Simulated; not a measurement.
# TiH (quartet): PBE, revPBE over a scan of the distance Ti1–H2, def2-TZVP

Aim: run TiH (quartet) with these functionals over a scan of the distance Ti1–H2, and hold them against the top wave-function level at the same points.

The runs use an electronic-structure code, Gaussian basis; def2-TZVP, all electrons in the functionals.

Plan: PBE, revPBE, at 1.428 Å; 1.571 Å; 1.754 Å; 1.935 Å; 2.141 Å; 2.398 Å; 2.854 Å; 3.245 Å; 3.912 Å; 4.635 Å; 5.850 Å.

47 further runs of the same task are left out: 33 for a known fault of the program, 12 that didn't finish, 2 set aside as unsound or not needed. Runs told in other sessions of the task aren't counted.

### 1 The geometry

The geometry derives from a PBE0/def2-TZVP stationary point (not a proven minimum). One bond is set to the value named and the two fragments are kept rigid.

2 atoms, charge 0, spin multiplicity 4.

Atoms are counted from 1 here; the program's logs count them from 0.

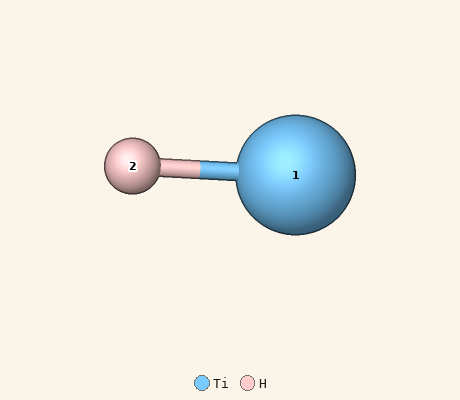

The geometry (titanium blue, hydrogen pink); atoms are numbered from 1 in the order of the file.

No dispersion term is added.

The geometry shown and the zero of energy belong to the point 1.754 Å. The yardstick, FCI, and other wave-function levels (R restricted, U unrestricted, valence and pair active spaces) come from earlier runs.

### 2 PBE, 1.428 Å

File in.yaml:

```yaml
crystal:
  periodic: [false, false, false]
  atoms:
    - {symbol: Ti, position_ang: [0.000000, 0.000000, 0.000000]}
    - {symbol: H, position_ang: [0.000000, 0.000000, 1.428000]}
basis:
  gaussian: {orbitals: def2-TZVP}
magnetization: {spin_polarized: true, initial_magnetization: 3}
hamiltonian: {xc: {name: PBE}}
output: {orbitals: {seedname: orbitals}}
```

Started as:

```bash
$ dft run in.yaml --threads 1 --pin off --events-out ev --progress --plain --max-ram 2393MiB
```

The program printed:

```text
Functional definition: PBE
  name "PBE"
  cite "Perdew, Burke & Ernzerhof, Phys. Rev. Lett. 77, 3865 (1996) doi:10.1103/PhysRevLett.77.3865"
  parent pbe
  parameter kappa = 0.804
  parameter beta = 0.06672455060314922
  exchange = pbe_x(kappa = kappa, mu = beta*pi^2/3)
  correlation = pbe_c(beta = beta)
457 factors; their error is unknown
mean field evaluation 1: about -23110.3456 eV, gradient 4.9e1 eV
mean field evaluation 2: about -23065.0007 eV, gradient 9.9e1 eV
mean field evaluation 4: about -23120.8160 eV, gradient 6.3e0 eV
mean field evaluation 8: about -23121.0369 eV, gradient 3.1e-2 eV
mean field evaluation 16: about -23121.0539 eV, gradient 1.1e0 eV
mean field evaluation 32: about -23110.3456 eV, gradient 4.9e1 eV
mean field evaluation 64: about -23121.0710 eV, gradient 1.7e-6 eV
mean field evaluation 96: about -23121.0336 eV, gradient 1.1e-5 eV
mean field evaluation 128: about -23120.8301 eV, gradient 5.8e-1 eV
mean field evaluation 160: about -23121.1453 eV, gradient 8.1e-1 eV
mean field evaluation 192: about -23120.8035 eV, gradient 1.4e0 eV
mean field -23121.16646813 eV, -849.6871956143 hartree, gradient 6.0e-6 eV, S^2 3.756258; 17 other end points of the search recorded, 0 dependent functions left out
reference -23121.16650737 eV, -849.6871970562 hartree; 13, 10 occupied and 38, 41 virtual orbitals, 457 factors
Total energy: -23121.16650737 eV, -849.6871970562 hartree
```

It took 14 s on 1 thread of Arm Neoverse V1, shared host.

From the report: ⟨S²⟩ of the determinant 3.756 (pure quartet: 3.75).

### 3 PBE, 1.571 Å

in.yaml, as its differences from that of step 2:

```diff
@@ -4,3 +4,3 @@
     - {symbol: Ti, position_ang: [0.000000, 0.000000, 0.000000]}
-    - {symbol: H, position_ang: [0.000000, 0.000000, 1.428000]}
+    - {symbol: H, position_ang: [0.000000, 0.000000, 1.571000]}
 basis:
```

The command is unchanged.

The program printed, cut to the lines that bear on the results:

```text
Functional definition: PBE
  name "PBE"
  cite "Perdew, Burke & Ernzerhof, Phys. Rev. Lett. 77, 3865 (1996) doi:10.1103/PhysRevLett.77.3865"
  parent pbe
[...]
457 factors; their error is unknown
[...]
mean field -23121.68729120 eV, -849.7063355092 hartree, gradient 6.1e-6 eV, S^2 3.758133; 15 other end points of the search recorded, 0 dependent functions left out
reference -23121.68733185 eV, -849.7063370031 hartree; 13, 10 occupied and 38, 41 virtual orbitals, 457 factors
Total energy: -23121.68733185 eV, -849.7063370031 hartree
```

Run time: 16 s. Hardware: 1 thread of Arm Neoverse V1, shared host.

From the report: ⟨S²⟩ of the determinant 3.758 (pure quartet: 3.75).

### 4 PBE, 1.754 Å

in.yaml, as its differences from that of step 3:

```diff
@@ -4,3 +4,3 @@
     - {symbol: Ti, position_ang: [0.000000, 0.000000, 0.000000]}
-    - {symbol: H, position_ang: [0.000000, 0.000000, 1.571000]}
+    - {symbol: H, position_ang: [0.000000, 0.000000, 1.753968]}
 basis:
```

The command is unchanged.

The program printed, cut to the lines that bear on the results:

```text
Functional definition: PBE
  name "PBE"
  cite "Perdew, Burke & Ernzerhof, Phys. Rev. Lett. 77, 3865 (1996) doi:10.1103/PhysRevLett.77.3865"
  parent pbe
[...]
457 factors; their error is unknown
[...]
mean field -23121.86700378 eV, -849.7129398245 hartree, gradient 6.0e-6 eV, S^2 3.761272; 15 other end points of the search recorded, 0 dependent functions left out
reference -23121.86704523 eV, -849.7129413477 hartree; 13, 10 occupied and 38, 41 virtual orbitals, 457 factors
Total energy: -23121.86704523 eV, -849.7129413477 hartree
```

Run time: 17 s. Hardware: 1 thread of Arm Neoverse V1, shared host.

From the report: ⟨S²⟩ of the determinant 3.761 (pure quartet: 3.75).

### 5 PBE, 1.935 Å

in.yaml, as its differences from that of step 4:

```diff
@@ -4,3 +4,3 @@
     - {symbol: Ti, position_ang: [0.000000, 0.000000, 0.000000]}
-    - {symbol: H, position_ang: [0.000000, 0.000000, 1.753968]}
+    - {symbol: H, position_ang: [0.000000, 0.000000, 1.935000]}
 basis:
```

Same command.

The program printed, cut to the lines that bear on the results:

```text
Functional definition: PBE
  name "PBE"
  cite "Perdew, Burke & Ernzerhof, Phys. Rev. Lett. 77, 3865 (1996) doi:10.1103/PhysRevLett.77.3865"
  parent pbe
[...]
457 factors; their error is unknown
[...]
mean field -23121.74785222 eV, -849.7085610854 hartree, gradient 6.1e-6 eV, S^2 3.765881; 15 other end points of the search recorded, 0 dependent functions left out
reference -23121.74789360 eV, -849.7085626062 hartree; 13, 10 occupied and 38, 41 virtual orbitals, 457 factors
Total energy: -23121.74789360 eV, -849.7085626062 hartree
```

Wall time 17 s (1 thread of Arm Neoverse V1, shared host).

From the report: ⟨S²⟩ of the determinant 3.766 (pure quartet: 3.75).

From 1.754 Å: +11.5 kJ/mol.

### 6 PBE, 2.141 Å

in.yaml, as its differences from that of step 5:

```diff
@@ -4,3 +4,3 @@
     - {symbol: Ti, position_ang: [0.000000, 0.000000, 0.000000]}
-    - {symbol: H, position_ang: [0.000000, 0.000000, 1.935000]}
+    - {symbol: H, position_ang: [0.000000, 0.000000, 2.141000]}
 basis:
```

Same command.

The program printed, cut to the lines that bear on the results:

```text
Functional definition: PBE
  name "PBE"
  cite "Perdew, Burke & Ernzerhof, Phys. Rev. Lett. 77, 3865 (1996) doi:10.1103/PhysRevLett.77.3865"
  parent pbe
[...]
457 factors; their error is unknown
[...]
mean field -23121.44266847 eV, -849.6973457896 hartree, gradient 9.2e-6 eV, S^2 3.774671; 12 other end points of the search recorded, 0 dependent functions left out
reference -23121.44270908 eV, -849.6973472817 hartree; 13, 10 occupied and 38, 41 virtual orbitals, 457 factors
Total energy: -23121.44270908 eV, -849.6973472817 hartree
```

Wall time 17 s (1 thread of Arm Neoverse V1, shared host).

From the report: ⟨S²⟩ of the determinant 3.775 (pure quartet: 3.75).

From 1.754 Å: +40.9 kJ/mol.

### 7 PBE, 2.398 Å

in.yaml, as its differences from that of step 6:

```diff
@@ -4,3 +4,3 @@
     - {symbol: Ti, position_ang: [0.000000, 0.000000, 0.000000]}
-    - {symbol: H, position_ang: [0.000000, 0.000000, 2.141000]}
+    - {symbol: H, position_ang: [0.000000, 0.000000, 2.398000]}
 basis:
```

Same command.

The program printed, cut to the lines that bear on the results:

```text
Functional definition: PBE
  name "PBE"
  cite "Perdew, Burke & Ernzerhof, Phys. Rev. Lett. 77, 3865 (1996) doi:10.1103/PhysRevLett.77.3865"
  parent pbe
[...]
457 factors; their error is unknown
[...]
mean field -23120.97653794 eV, -849.6802158084 hartree, gradient 8.0e-6 eV, S^2 3.797817; 12 other end points of the search recorded, 0 dependent functions left out
reference -23120.97657756 eV, -849.6802172646 hartree; 13, 10 occupied and 38, 41 virtual orbitals, 457 factors
Total energy: -23120.97657756 eV, -849.6802172646 hartree
```

Run time: 17 s. Hardware: 1 thread of Arm Neoverse V1, shared host.

From the report: ⟨S²⟩ of the determinant 3.798 (pure quartet: 3.75).

From 1.754 Å: +85.9 kJ/mol.

### 8 PBE, 2.854 Å

in.yaml, as its differences from that of step 7:

```diff
@@ -4,3 +4,3 @@
     - {symbol: Ti, position_ang: [0.000000, 0.000000, 0.000000]}
-    - {symbol: H, position_ang: [0.000000, 0.000000, 2.398000]}
+    - {symbol: H, position_ang: [0.000000, 0.000000, 2.854000]}
 basis:
```

The command is unchanged.

The program printed, cut to the lines that bear on the results:

```text
Functional definition: PBE
  name "PBE"
  cite "Perdew, Burke & Ernzerhof, Phys. Rev. Lett. 77, 3865 (1996) doi:10.1103/PhysRevLett.77.3865"
  parent pbe
[...]
457 factors; their error is unknown
[...]
mean field -23120.20858458 eV, -849.6519940432 hartree, gradient 7.0e-6 eV, S^2 3.951268; 13 other end points of the search recorded, 0 dependent functions left out
reference -23120.20862529 eV, -849.6519955390 hartree; 13, 10 occupied and 38, 41 virtual orbitals, 457 factors
Total energy: -23120.20862529 eV, -849.6519955390 hartree
```

Run time: 20 s. Hardware: 1 thread of Arm Neoverse V1, shared host.

From the report: ⟨S²⟩ of the determinant 3.951 (pure quartet: 3.75).

From 1.754 Å: +160.0 kJ/mol.

### 9 PBE, 3.245 Å

in.yaml, as its differences from that of step 8:

```diff
@@ -4,3 +4,3 @@
     - {symbol: Ti, position_ang: [0.000000, 0.000000, 0.000000]}
-    - {symbol: H, position_ang: [0.000000, 0.000000, 2.854000]}
+    - {symbol: H, position_ang: [0.000000, 0.000000, 3.245000]}
 basis:
```

The command is unchanged.

The program printed, cut to the lines that bear on the results:

```text
Functional definition: PBE
  name "PBE"
  cite "Perdew, Burke & Ernzerhof, Phys. Rev. Lett. 77, 3865 (1996) doi:10.1103/PhysRevLett.77.3865"
  parent pbe
[...]
457 factors; their error is unknown
[...]
mean field -23119.75421113 eV, -849.6352961269 hartree, gradient 3.7e-6 eV, S^2 4.196634; 0 other end points of the search recorded, 0 dependent functions left out
reference -23119.75425306 eV, -849.6352976677 hartree; 13, 10 occupied and 38, 41 virtual orbitals, 457 factors
Total energy: -23119.75425306 eV, -849.6352976677 hartree
```

Wall time 14 s (1 thread of Arm Neoverse V1, shared host).

From the report: ⟨S²⟩ of the determinant 4.197 (pure quartet: 3.75).

From 1.754 Å: +203.9 kJ/mol.

### 10 PBE, 3.912 Å

in.yaml, as its differences from that of step 9:

```diff
@@ -4,3 +4,3 @@
     - {symbol: Ti, position_ang: [0.000000, 0.000000, 0.000000]}
-    - {symbol: H, position_ang: [0.000000, 0.000000, 3.245000]}
+    - {symbol: H, position_ang: [0.000000, 0.000000, 3.912000]}
 basis:
```

The command is unchanged.

The program printed, cut to the lines that bear on the results:

```text
Functional definition: PBE
  name "PBE"
  cite "Perdew, Burke & Ernzerhof, Phys. Rev. Lett. 77, 3865 (1996) doi:10.1103/PhysRevLett.77.3865"
  parent pbe
[...]
457 factors; their error is unknown
[...]
mean field -23119.36170412 eV, -849.6208717602 hartree, gradient 2.3e-6 eV, S^2 4.473328; 26 other end points of the search recorded, 0 dependent functions left out
reference -23119.36174629 eV, -849.6208733099 hartree; 13, 10 occupied and 38, 41 virtual orbitals, 457 factors
Total energy: -23119.36174629 eV, -849.6208733099 hartree
```

Wall time 27 s (1 thread of Arm Neoverse V1, shared host).

From the report: ⟨S²⟩ of the determinant 4.473 (pure quartet: 3.75). The determinant of PBE (⟨S²⟩ 4.47) is far from a pure spin state, so its energy mixes those of several spin states; that is harmless only where they are near-degenerate.

From 1.754 Å: +241.7 kJ/mol.

### 11 PBE, 4.635 Å

in.yaml, as its differences from that of step 10:

```diff
@@ -4,3 +4,3 @@
     - {symbol: Ti, position_ang: [0.000000, 0.000000, 0.000000]}
-    - {symbol: H, position_ang: [0.000000, 0.000000, 3.912000]}
+    - {symbol: H, position_ang: [0.000000, 0.000000, 4.635000]}
 basis:
```

Launched as before.

The program printed, cut to the lines that bear on the results:

```text
Functional definition: PBE
  name "PBE"
  cite "Perdew, Burke & Ernzerhof, Phys. Rev. Lett. 77, 3865 (1996) doi:10.1103/PhysRevLett.77.3865"
  parent pbe
[...]
457 factors; their error is unknown
[...]
mean field -23119.20729397 eV, -849.6151972918 hartree, gradient 2.0e-6 eV, S^2 4.605915; 21 other end points of the search recorded, 0 dependent functions left out
reference -23119.20733626 eV, -849.6151988459 hartree; 13, 10 occupied and 38, 41 virtual orbitals, 457 factors
Total energy: -23119.20733626 eV, -849.6151988459 hartree
```

It took 47 s on 1 thread of Arm Neoverse V1, shared host.

From the report: ⟨S²⟩ of the determinant 4.606 (pure quartet: 3.75). The determinant of PBE (⟨S²⟩ 4.61) is far from a pure spin state, so its energy mixes those of several spin states; that is harmless only where they are near-degenerate.

From 1.754 Å: +256.6 kJ/mol.

### 12 PBE, 5.850 Å

in.yaml, as its differences from that of step 11:

```diff
@@ -4,3 +4,3 @@
     - {symbol: Ti, position_ang: [0.000000, 0.000000, 0.000000]}
-    - {symbol: H, position_ang: [0.000000, 0.000000, 4.635000]}
+    - {symbol: H, position_ang: [0.000000, 0.000000, 5.850000]}
 basis:
```

Launched as before.

The program printed, cut to the lines that bear on the results:

```text
Functional definition: PBE
  name "PBE"
  cite "Perdew, Burke & Ernzerhof, Phys. Rev. Lett. 77, 3865 (1996) doi:10.1103/PhysRevLett.77.3865"
  parent pbe
[...]
457 factors; their error is unknown
[...]
mean field -23119.16628161 eV, -849.6136901155 hartree, gradient 1.8e-6 eV, S^2 4.749743; 29 other end points of the search recorded, 0 dependent functions left out
reference -23119.16632725 eV, -849.6136917925 hartree; 13, 10 occupied and 38, 41 virtual orbitals, 457 factors
Total energy: -23119.16632725 eV, -849.6136917925 hartree
```

Run time: 71 s. Hardware: 1 thread of Arm Neoverse V1, shared host.

From the report: ⟨S²⟩ of the determinant 4.750 (pure quartet: 3.75). The determinant of PBE (⟨S²⟩ 4.75) is far from a pure spin state, so its energy mixes those of several spin states; that is harmless only where they are near-degenerate.

From 1.754 Å: +260.6 kJ/mol.

### 13 revPBE, 1.428 Å

File in.yaml:

```yaml
crystal:
  periodic: [false, false, false]
  atoms:
    - {symbol: Ti, position_ang: [0.000000, 0.000000, 0.000000]}
    - {symbol: H, position_ang: [0.000000, 0.000000, 1.428000]}
basis:
  gaussian: {orbitals: def2-TZVP}
magnetization: {spin_polarized: true, initial_magnetization: 3}
hamiltonian: {xc: {name: revPBE}}
```

The command is unchanged.

The program printed, cut to the lines that bear on the results:

```text
Functional definition: revPBE
  name "revPBE"
  cite "Zhang & Yang, Phys. Rev. Lett. 80, 890 (1998) doi:10.1103/PhysRevLett.80.890"
  cite "Perdew, Burke & Ernzerhof, Phys. Rev. Lett. 77, 3865 (1996) doi:10.1103/PhysRevLett.77.3865"
[...]
457 factors; their error is unknown
[...]
mean field -23124.77037492 eV, -849.8196367461 hartree, gradient 7.1e-6 eV, S^2 3.756016; 15 other end points of the search recorded, 0 dependent functions left out
reference -23124.77042339 eV, -849.8196385272 hartree; 13, 10 occupied and 38, 41 virtual orbitals, 457 factors
Total energy: -23124.77042339 eV, -849.8196385272 hartree
```

Run time: 15 s. Hardware: 1 thread of Arm Neoverse V1, shared host.

From the report: ⟨S²⟩ of the determinant 3.756 (pure quartet: 3.75).

### 14 revPBE, 1.571 Å

in.yaml, as its differences from that of step 13:

```diff
@@ -4,3 +4,3 @@
     - {symbol: Ti, position_ang: [0.000000, 0.000000, 0.000000]}
-    - {symbol: H, position_ang: [0.000000, 0.000000, 1.428000]}
+    - {symbol: H, position_ang: [0.000000, 0.000000, 1.571000]}
 basis:
```

Launched as before.

The program printed, cut to the lines that bear on the results:

```text
Functional definition: revPBE
  name "revPBE"
  cite "Zhang & Yang, Phys. Rev. Lett. 80, 890 (1998) doi:10.1103/PhysRevLett.80.890"
  cite "Perdew, Burke & Ernzerhof, Phys. Rev. Lett. 77, 3865 (1996) doi:10.1103/PhysRevLett.77.3865"
[...]
457 factors; their error is unknown
[...]
mean field -23125.30228666 eV, -849.8391841420 hartree, gradient 9.2e-6 eV, S^2 3.757757; 15 other end points of the search recorded, 0 dependent functions left out
reference -23125.30233685 eV, -849.8391859864 hartree; 13, 10 occupied and 38, 41 virtual orbitals, 457 factors
Total energy: -23125.30233685 eV, -849.8391859864 hartree
```

Wall time 15 s (1 thread of Arm Neoverse V1, shared host).

From the report: ⟨S²⟩ of the determinant 3.758 (pure quartet: 3.75).

### 15 revPBE, 1.754 Å

in.yaml, as its differences from that of step 14:

```diff
@@ -4,3 +4,3 @@
     - {symbol: Ti, position_ang: [0.000000, 0.000000, 0.000000]}
-    - {symbol: H, position_ang: [0.000000, 0.000000, 1.571000]}
+    - {symbol: H, position_ang: [0.000000, 0.000000, 1.753968]}
 basis:
```

The command is unchanged.

The program printed, cut to the lines that bear on the results:

```text
Functional definition: revPBE
  name "revPBE"
  cite "Zhang & Yang, Phys. Rev. Lett. 80, 890 (1998) doi:10.1103/PhysRevLett.80.890"
  cite "Perdew, Burke & Ernzerhof, Phys. Rev. Lett. 77, 3865 (1996) doi:10.1103/PhysRevLett.77.3865"
[...]
457 factors; their error is unknown
[...]
mean field -23125.49421231 eV, -849.8462372794 hartree, gradient 8.0e-6 eV, S^2 3.760675; 15 other end points of the search recorded, 0 dependent functions left out
reference -23125.49426351 eV, -849.8462391610 hartree; 13, 10 occupied and 38, 41 virtual orbitals, 457 factors
Total energy: -23125.49426351 eV, -849.8462391610 hartree
```

Run time: 17 s. Hardware: 1 thread of Arm Neoverse V1, shared host.

From the report: ⟨S²⟩ of the determinant 3.761 (pure quartet: 3.75).

### 16 revPBE, 1.935 Å

in.yaml, as its differences from that of step 15:

```diff
@@ -4,3 +4,3 @@
     - {symbol: Ti, position_ang: [0.000000, 0.000000, 0.000000]}
-    - {symbol: H, position_ang: [0.000000, 0.000000, 1.753968]}
+    - {symbol: H, position_ang: [0.000000, 0.000000, 1.935000]}
 basis:
```

Launched as before.

The program printed, cut to the lines that bear on the results:

```text
Functional definition: revPBE
  name "revPBE"
  cite "Zhang & Yang, Phys. Rev. Lett. 80, 890 (1998) doi:10.1103/PhysRevLett.80.890"
  cite "Perdew, Burke & Ernzerhof, Phys. Rev. Lett. 77, 3865 (1996) doi:10.1103/PhysRevLett.77.3865"
[...]
457 factors; their error is unknown
[...]
mean field -23125.38549558 eV, -849.8422420133 hartree, gradient 8.7e-6 eV, S^2 3.764973; 16 other end points of the search recorded, 0 dependent functions left out
reference -23125.38554669 eV, -849.8422438917 hartree; 13, 10 occupied and 38, 41 virtual orbitals, 457 factors
Total energy: -23125.38554669 eV, -849.8422438917 hartree
```

Wall time 17 s (1 thread of Arm Neoverse V1, shared host).

From the report: ⟨S²⟩ of the determinant 3.765 (pure quartet: 3.75).

From 1.754 Å: +10.5 kJ/mol.

### 17 revPBE, 2.141 Å

in.yaml, as its differences from that of step 16:

```diff
@@ -4,3 +4,3 @@
     - {symbol: Ti, position_ang: [0.000000, 0.000000, 0.000000]}
-    - {symbol: H, position_ang: [0.000000, 0.000000, 1.935000]}
+    - {symbol: H, position_ang: [0.000000, 0.000000, 2.141000]}
 basis:
```

The command is unchanged.

The program printed, cut to the lines that bear on the results:

```text
Functional definition: revPBE
  name "revPBE"
  cite "Zhang & Yang, Phys. Rev. Lett. 80, 890 (1998) doi:10.1103/PhysRevLett.80.890"
  cite "Perdew, Burke & Ernzerhof, Phys. Rev. Lett. 77, 3865 (1996) doi:10.1103/PhysRevLett.77.3865"
[...]
457 factors; their error is unknown
[...]
mean field -23125.09067345 eV, -849.8314074999 hartree, gradient 2.1e-6 eV, S^2 3.773189; 14 other end points of the search recorded, 0 dependent functions left out
reference -23125.09072362 eV, -849.8314093435 hartree; 13, 10 occupied and 38, 41 virtual orbitals, 457 factors
Total energy: -23125.09072362 eV, -849.8314093435 hartree
```

It took 17 s on 1 thread of Arm Neoverse V1, shared host.

From the report: ⟨S²⟩ of the determinant 3.773 (pure quartet: 3.75).

From 1.754 Å: +38.9 kJ/mol.

### 18 revPBE, 2.398 Å

in.yaml, as its differences from that of step 17:

```diff
@@ -4,3 +4,3 @@
     - {symbol: Ti, position_ang: [0.000000, 0.000000, 0.000000]}
-    - {symbol: H, position_ang: [0.000000, 0.000000, 2.141000]}
+    - {symbol: H, position_ang: [0.000000, 0.000000, 2.398000]}
 basis:
```

Same command.

The program printed, cut to the lines that bear on the results:

```text
Functional definition: revPBE
  name "revPBE"
  cite "Zhang & Yang, Phys. Rev. Lett. 80, 890 (1998) doi:10.1103/PhysRevLett.80.890"
  cite "Perdew, Burke & Ernzerhof, Phys. Rev. Lett. 77, 3865 (1996) doi:10.1103/PhysRevLett.77.3865"
[...]
457 factors; their error is unknown
[...]
mean field -23124.63563321 eV, -849.8146850794 hartree, gradient 7.4e-6 eV, S^2 3.794826; 15 other end points of the search recorded, 0 dependent functions left out
reference -23124.63568215 eV, -849.8146868780 hartree; 13, 10 occupied and 38, 41 virtual orbitals, 457 factors
Total energy: -23124.63568215 eV, -849.8146868780 hartree
```

Run time: 18 s. Hardware: 1 thread of Arm Neoverse V1, shared host.

From the report: ⟨S²⟩ of the determinant 3.795 (pure quartet: 3.75).

From 1.754 Å: +82.8 kJ/mol.

### 19 revPBE, 2.854 Å

in.yaml, as its differences from that of step 18:

```diff
@@ -4,3 +4,3 @@
     - {symbol: Ti, position_ang: [0.000000, 0.000000, 0.000000]}
-    - {symbol: H, position_ang: [0.000000, 0.000000, 2.398000]}
+    - {symbol: H, position_ang: [0.000000, 0.000000, 2.854000]}
 basis:
```

Same command.

The program printed, cut to the lines that bear on the results:

```text
Functional definition: revPBE
  name "revPBE"
  cite "Zhang & Yang, Phys. Rev. Lett. 80, 890 (1998) doi:10.1103/PhysRevLett.80.890"
  cite "Perdew, Burke & Ernzerhof, Phys. Rev. Lett. 77, 3865 (1996) doi:10.1103/PhysRevLett.77.3865"
[...]
457 factors; their error is unknown
[...]
mean field -23123.88138636 eV, -849.7869670189 hartree, gradient 9.8e-6 eV, S^2 3.938601; 15 other end points of the search recorded, 0 dependent functions left out
reference -23123.88143660 eV, -849.7869688651 hartree; 13, 10 occupied and 38, 41 virtual orbitals, 457 factors
Total energy: -23123.88143660 eV, -849.7869688651 hartree
```

It took 18 s on 1 thread of Arm Neoverse V1, shared host.

From the report: ⟨S²⟩ of the determinant 3.939 (pure quartet: 3.75).

From 1.754 Å: +155.6 kJ/mol.

[end of part 1 of 2]
